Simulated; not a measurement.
# Tc of LaB2Rh3 (P6/mmm) from its phonons

Aim: the phonon-mediated transition temperature of LaB2Rh3 (P6/mmm) at ambient pressure, over a range of μ*. The cell shown first is a relaxed one, from steps not shown here.

Method: DFT PBEsol, scalar-relativistic, plane waves, PAW.

**Measured values to reproduce.**

“Role of electronic correlations in the Kagome lattice superconductor LaRh3B2” (2022, arxiv:2212.02899) reports for LaRh3B2, by heat capacity (arc-melted polycrystal): superconducting transition temperature (bulk Tc from equal-entropy construction) 2.5 K.

### Step 1. The cell after earlier relaxation steps

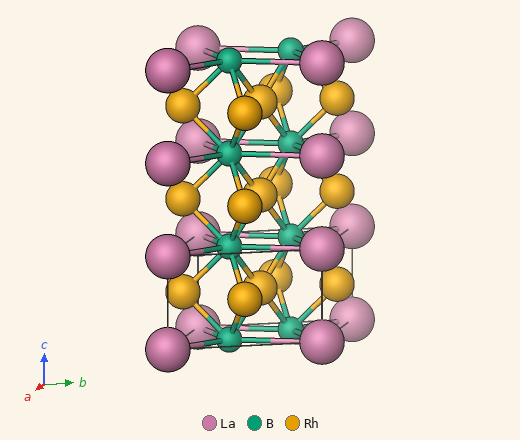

The starting structure, seen slightly off an axis (lanthanum pink, boron teal, rhodium orange). 1×1×3 cells are drawn. Some periodic images of atoms are drawn too.

### Step 2. Coupling and resistivity: q 3×3×3, k 6×6×9, scattering 8×8×12

The run that gives the couplings also evaluates McMillan's and Allen and Dynes's formulas and, where asked, the Eliashberg equations, over a range of μ*.

Contents of input.yaml:

```yaml
crystal:
  lattice:
    - [5.4381613636, 0.0, 0.0]
    - [-2.7190806818, 4.7095858908, 0.0]
    - [0.0, 0.0, 3.1274054117]
  atoms:
    - { symbol: La, position: [0.0, 0.0, 0.0] }
    - { symbol: B, position: [0.3333333333, 0.6666666667, 0.0] }
    - { symbol: B, position: [0.6666666667, 0.3333333333, 0.0] }
    - { symbol: Rh, position: [0.5, 0.0, 0.5] }
    - { symbol: Rh, position: [0.5, 0.5, 0.5] }
    - { symbol: Rh, position: [0.0, 0.5, 0.5] }
kpoints:
  mp_grid: { grid: [6, 6, 9] }
hamiltonian:
  xc: pbesol
scf:
  occupations: { method: methfessel_paxton, width: 0.2 }
output:
  eigenvalues: true
phonons:
  method: dfpt
  qmesh: [3, 3, 3]
  temperatures: { t_max: 1000, t_step: 50 }
  qpath:
    path:
      - [[0.0, 0.0, 0.0], [0.5, 0.0, 0.0], [0.33333333, 0.33333333, 0.0], [0.0, 0.0, 0.0], [0.0, 0.0, 0.5], [0.5, 0.0, 0.5], [0.33333333, 0.33333333, 0.5], [0.0, 0.0, 0.5]]
      - [[0.5, 0.0, 0.5], [0.5, 0.0, 0.0]]
    npoints: 6
  electrical_resistivity:
    mesh: [8, 8, 12]
    temperatures: [20.0, 50.0, 80.0, 100.0, 150.0, 200.0, 273.0, 300.0, 400.0, 500.0, 600.0, 800.0]
  superconductivity: { mesh: [8, 8, 12] }
```

The run is started by

```
dft run input.yaml --threads 16 --pin off --max-ram 61440MiB --backend cuda --events-out ev --progress --plain --runs-dir out
```

Numbers of over 12 decimals in the logs are rounded to 6 here.

Output:

```text
Warning: phonons: the dynamical matrix that this run interpolates holds no multipole term above the dipole-dipole one, and a site of this crystal is no centre of inversion, so its interpolated transverse optical and acoustic branches and sound speeds can stay off near Gamma, and the density of states and the thermodynamics with them. What a run solves at a wave vector of phonons.qpoints, Gamma apart, where the deck admits one, is free of this, and under fd what a larger phonons.supercell samples
Engine: dft, aarch64-unknown-linux-gnu
Pseudopotentials: kind: paw
Pseudopotential: La, paw, valence charge 11, recommended cutoff 420 eV (normal), La.paw
Pseudopotential: B, paw, valence charge 3, recommended cutoff 420 eV (normal), B.paw
Pseudopotential: Rh, paw, valence charge 17, recommended cutoff 420 eV (normal), Rh.paw
Functional definition: PBEsol
  exchange = pbesol_x
  correlation = pbesol_c
concurrent solve slots: 12 of 16 are kept, ahead of what memory takes: no pass of the eigensolver takes more rounds on 12
[...]
Crystal: 6 atoms, lattice volume = 80.098 Å³
Basis set: ecut = 420 eV, 1565 PW (Γ), exchange–correlation on 80×80×48 points (8 copies of the dense FFT grid, shifted against one another)
Bands: 41, of which v1, the nominal top of the filled ones, is band 34 counted from 1 (33 counted from 0)
Symmetry: 24 space group operations
k-points: 35 of 324
Non-local potential: La, projectors of the file, l = 0: 3, l = 1: 2, l = 2: 2, l = 3: 3
Non-local potential: B, projectors of the file, l = 0: 2, l = 1: 2, l = 2: 1
Non-local potential: Rh, projectors of the file, l = 0: 3, l = 1: 2, l = 2: 2, l = 3: 1
PAW form: soft (Blöchl's): semilocal exchange-correlation on the pseudo side does not see the compensation charge
PAW frozen core: La, regenerated for the run's functional, and the local potential with it (the file was generated under x = pbe(κ = 0.804, μ = 0.219515), c = pbe(β = 0.066725))
PAW frozen core: B, regenerated for the run's functional, and the local potential with it (the file was generated under x = pbe(κ = 0.804, μ = 0.219515), c = pbe(β = 0.066725))
PAW frozen core: Rh, regenerated for the run's functional, and the local potential with it (the file was generated under x = pbe(κ = 0.804, μ = 0.219515), c = pbe(β = 0.066725))
PAW one-centre angular grid: La, 590 points (default); XC on 64 Gauss nodes
PAW one-centre angular grid: B, 110 points (default); XC on 64 Gauss nodes
PAW one-centre angular grid: Rh, 590 points (default); XC on 64 Gauss nodes
Initial density: superposition of atomic densities (neutral atoms: chi_scale 0, normalization atom), corrected by the library's trained network
Initial wavefunctions: pseudopotential atomic-orbital guess
[...]
Functional: x = pbesol(κ = 0.804, μ = 0.123457), c = pbesol(β = 0.046)
SCF iter   1: F=—  HF=-25487.026864 eV  |F-HF|=—  |Δ(HF+E_count)|=         —  Δρ=7.80e-3  dr2=5.92e-2  ethr=1.77e-3  ⟨swp⟩=4.4  Hψ=4789  notcnv=0
preconditioner: auto → Kerker (q_TF=auto, 2.655 Å⁻¹)  [metal: Δε(μ)=0.015 eV  Ē_g=7.357 eV  σ=0.200 eV  W_gap=0.06  n_scr=26 (ndim 8)  ℏωp=26.9 eV  f_vac=0.000  D(μ)=4.15/eV (n_scr^D=32)]
SCF iter   2: F=—  HF=-25487.019607 eV  |F-HF|=—  |Δ(HF+E_count)|=   7.26e-3  S|Δr|=    0.00e0  Δρ=3.08e-3  dr2=7.35e-3  ethr=8.70e-5  ⟨swp⟩=1.9  Hψ=2431  notcnv=0
[...]
SCF iter   9: F=-25487.018024 eV  HF=-25487.018024 eV  |F-HF|=3.64e-12  |Δ(HF+E_count)|=  4.73e-11  S|Δr|=    0.00e0  Δρ=1.06e-7  dr2=7.34e-12  ethr=1.00e-12  ⟨swp⟩=10.5  Hψ=7477  notcnv=0
SCF 1 converged in 9 iterations: F = -25487.018024 eV  dr2 = 7.34e-12
  greatest PAW one-centre occupation: 1.000 electrons in one spin orbital (limit 2), on the Rh atom at site 5 (counted from 0), in its partial waves of l = 0
concurrent solve slots: 12 of 16 are kept, ahead of what memory takes: no pass of the eigensolver takes more rounds on 12
[...]
iter 1 solved again at ethr=3.17e-7 eV; its pass at ethr=3.10e-3 eV (dr2=2.15e-4 eV) is discarded
SCF iter   1: F=—  HF=-25487.017862 eV  |F-HF|=—  |Δ(HF+E_count)|=         —  Δρ=6.01e-7  dr2=2.71e-10  ethr=3.17e-7  ⟨swp⟩=3.1  Hψ=8938  notcnv=0
[...]
SCF 2 converged in 4 iterations: F = -25487.018024 eV  dr2 = 8.08e-12
[...]
SCF 3 converged in 9 iterations: F = -25487.018024 eV  dr2 = 7.38e-12
[...]
SCF converged after 9 iterations
[...]
mean free path at 50 K (of a tensor a third of its trace): 94.8 nm by what each carries, 55.2 by the Fermi surface alone
  Hall coefficient in a weak field at 50 K (a third of the trace): 1.576e-9 m³/C (how far it moves between the two finest meshes is not known); by each state's relaxation time: 1.515e-9 m³/C; by a constant relaxation time: 3.551e-10 m³/C
  mean free path at 80 K (of a tensor a third of its trace): 35.1 nm by what each carries, 22.0 by the Fermi surface alone
  Hall coefficient in a weak field at 80 K (a third of the trace): 1.437e-9 m³/C (how far it moves between the two finest meshes is not known); by each state's relaxation time: 1.382e-9 m³/C; by a constant relaxation time: 3.569e-10 m³/C
  mean free path at 100 K (of a tensor a third of its trace): 23.7 nm by what each carries, 15.3 by the Fermi surface alone
  Hall coefficient in a weak field at 100 K (a third of the trace): 1.354e-9 m³/C (how far it moves between the two finest meshes is not known); by each state's relaxation time: 1.302e-9 m³/C; by a constant relaxation time: 3.578e-10 m³/C
  mean free path at 150 K (of a tensor a third of its trace): 12.4 nm by what each carries, 8.46 by the Fermi surface alone
  Hall coefficient in a weak field at 150 K (a third of the trace): 1.194e-9 m³/C (how far it moves between the two finest meshes is not known); by each state's relaxation time: 1.146e-9 m³/C; by a constant relaxation time: 3.593e-10 m³/C
  mean free path at 200 K (of a tensor a third of its trace): 8.25 nm by what each carries, 5.77 by the Fermi surface alone
  Hall coefficient in a weak field at 200 K (a third of the trace): 1.095e-9 m³/C (how far it moves between the two finest meshes is not known); by each state's relaxation time: 1.050e-9 m³/C; by a constant relaxation time: 3.601e-10 m³/C
  mean free path at 273 K (of a tensor a third of its trace): 5.52 nm by what each carries, 3.93 by the Fermi surface alone
  Hall coefficient in a weak field at 273 K (a third of the trace): 1.019e-9 m³/C (how far it moves between the two finest meshes is not known); by each state's relaxation time: 9.756e-10 m³/C; by a constant relaxation time: 3.608e-10 m³/C
  mean free path at 300 K (of a tensor a third of its trace): 4.92 nm by what each carries, 3.52 by the Fermi surface alone
  Hall coefficient in a weak field at 300 K (a third of the trace): 1.003e-9 m³/C (how far it moves between the two finest meshes is not known); by each state's relaxation time: 9.600e-10 m³/C; by a constant relaxation time: 3.610e-10 m³/C
  mean free path at 400 K (of a tensor a third of its trace): 3.53 nm by what each carries, 2.53 by the Fermi surface alone
  Hall coefficient in a weak field at 400 K (a third of the trace): 9.713e-10 m³/C (how far it moves between the two finest meshes is not known); by each state's relaxation time: 9.294e-10 m³/C; by a constant relaxation time: 3.615e-10 m³/C
  mean free path at 500 K (of a tensor a third of its trace): 2.77 nm by what each carries, 1.98 by the Fermi surface alone
  Hall coefficient in a weak field at 500 K (a third of the trace): 9.599e-10 m³/C (how far it moves between the two finest meshes is not known); by each state's relaxation time: 9.191e-10 m³/C; by a constant relaxation time: 3.619e-10 m³/C
  mean free path at 600 K (of a tensor a third of its trace): 2.30 nm by what each carries, 1.63 by the Fermi surface alone
  Hall coefficient in a weak field at 600 K (a third of the trace): 9.564e-10 m³/C (how far it moves between the two finest meshes is not known); by each state's relaxation time: 9.166e-10 m³/C; by a constant relaxation time: 3.622e-10 m³/C
  mean free path at 800 K (of a tensor a third of its trace): 1.74 nm by what each carries, 1.21 by the Fermi surface alone
  Hall coefficient in a weak field at 800 K (a third of the trace): 9.586e-10 m³/C (how far it moves between the two finest meshes is not known); by each state's relaxation time: 9.202e-10 m³/C; by a constant relaxation time: 3.627e-10 m³/C
  the resistivity times a path that all electrons share, by the Fermi surface of the deck's mesh alone (a third of the trace): 1.572e-15 Ω·m²
  not converged in the mesh (λ; λ_tr; the resistivity at 20 K by 61.51 %; the resistivity at 50 K by 45.62 %; the resistivity at 80 K by 47.87 %; the resistivity at 100 K by 49.17 %; the resistivity at 150 K by 52.91 %; the resistivity at 200 K by 56.95 %; the resistivity at 273 K by 61.67 %; the resistivity at 300 K by 63.29 %; the resistivity at 400 K by 69.13 %; the resistivity at 500 K by 74.91 %; the resistivity [...]
  vibrations of 27 cells: unjudged by the run; compare a larger repeat
  the changes of the potential over all sites missed a rigid shift's by 0.00 % (the site terms' by 0.00 %)
  at the force constants' own smearing the fine mesh and the k-points of their solves give squared frequencies that differ by 41.1 % of the larger at the most, at (0, 0, 0.3333)
--- Superconductivity: potentials and phonons of a 3×3×3 supercell ---
           mesh         λ    ħω_log (meV)  μ* declared at (meV)
         8×8×12    0.7321          14.930               25.075
          4×4×6    0.6529          14.588               24.160
  λ by the species' shares of the modes' patterns: La 0.1666, B 0.1172, Rh 0.4483
  with the Fermi level up to 76.9 meV (the hardest mode) off, states and modes as they are: density of states 1.2209 to 1.6789 /eV of one spin and cell, λ 0.6468 to 0.8859
  transition temperature on the deck's mesh (K), isotropic and anisotropic, restricted to the Fermi surface (FSR) and over the full bandwidth (FBW), and the last with the density of states resolved in a narrower window:
        μ*   McMillan   Allen–Dynes      iso. FSR      iso. FBW    aniso. FSR    aniso. FBW  narrow window
      0.08      7.745         8.152         7.228         7.242         8.283         8.366          8.358
      0.10      6.700         7.016         6.085         6.097         7.215         7.290          7.283
      0.12      5.709         5.952         5.058         5.068         6.257         6.321          6.317
      0.13      5.236         5.449         4.588         4.597         5.817         5.875          5.873
      0.14      4.779         4.965         4.147         4.154         5.403         5.456          5.455
      0.16      3.919         4.059         3.348         3.351         4.648         4.690          4.692
      0.20      2.437         2.511         2.070         2.067         3.413         3.434          3.440
  isotope coefficients −∂ln Tc/∂ln M under μ* = 0.13, the force constants as they are, of the isotropic transitions restricted to the Fermi surface and over the full bandwidth: La 0.065 and 0.065, B -0.012 and -0.012, Rh 0.363 and 0.363
  gaps at the Fermi level over the full bandwidth under μ* = 0.1, 1.822 K: 0.076 to 2.314 meV
  gaps at the Fermi level over the full bandwidth under μ* = 0.13, 1.469 K: -0.014 to 1.897 meV
  gaps at the Fermi level over the full bandwidth under μ* = 0.16, 1.173 K: -0.070 to 1.537 meV
  not converged in the mesh (λ): between neighbouring meshes, the two finest first, λ moves by 10.82 % and the anisotropic transition temperature over the full bandwidth at μ* = 0.13 by 4.49 %; converged means that the two finest part by at most 2.00 % and 5.00 %
  vibrations of 27 cells: unjudged by the run; compare a larger repeat
  the changes of the potential over all sites missed a rigid shift's by 0.00 % (the site terms' by 0.00 %)
  at the force constants' own smearing the fine mesh and the k-points of their solves give squared frequencies that differ by 41.1 % of the larger at the most, at (0, 0, 0.3333)
```

Elapsed: 38 s, on 1 × NVIDIA GB200 with 16 threads of Arm Neoverse V2, shared host; peak memory 3.9 GiB.

This step gave:

```yaml
volume_per_atom: 13.35 Å³/atom
metallic_on_mesh: yes
gap_on_the_k_mesh: 0 eV
zero_point_energy: 0.2669 eV/cell
share_of_imaginary_modes_in_the_plain_interpolation_between_solved_wavevectors: 0
highest_frequency_solved_or_plainly_interpolated: 645.5 cm⁻¹
debye_temperature_second_moment: 531 K
resistivity_at_300_k: 44.33 μΩ cm, mean of the axes
coupling_constant_lambda: 0.7321
density_of_states_at_the_fermi_level: 1.402 states/eV a spin and cell
log_mean_phonon_energy_omega_log: 14.93 meV
transport_coupling_constant_lambda_tr: 0.6948, 0.6948, 0.8723 (xx, yy, zz)
drude_plasma_energy: 3.502, 3.502, 6.506 eV (xx, yy, zz)
resistivity_times_mean_free_path: 20.15, 20.15, 6.861 × 10⁻¹⁶ Ω m² (xx, yy, zz)
second_moment_phonon_energy_omega: 25.07 meV
```

Transition temperatures:

```csv
μ*,McMillan Tc (K),Allen–Dynes Tc (K),isotropic Fermi-surface Tc (K),isotropic full bandwidth Tc (K),anisotropic Fermi-surface Tc (K),anisotropic full bandwidth Tc (K),anisotropic narrow window Tc (K)
0.08,7.75,8.15,7.23,7.24,8.28,8.37,8.36
0.1,6.7,7.02,6.08,6.1,7.22,7.29,7.28
0.12,5.71,5.95,5.06,5.07,6.26,6.32,6.32
0.13,5.24,5.45,4.59,4.6,5.82,5.88,5.87
0.14,4.78,4.97,4.15,4.15,5.4,5.46,5.45
0.16,3.92,4.06,3.35,3.35,4.65,4.69,4.69
0.2,2.44,2.51,2.07,2.07,3.41,3.43,3.44
```

(Continued in part 2 of 2.)

[Logs are printed without paths, hosts, clocks, repeated set-up lines and the standing remarks that a program may print on its own settings, such as how far it seeks lower states.]

[Hosts, paths, dates, database ids (printed as entryN), source tags and the programs' standing remarks are cut or masked in the printed files.]
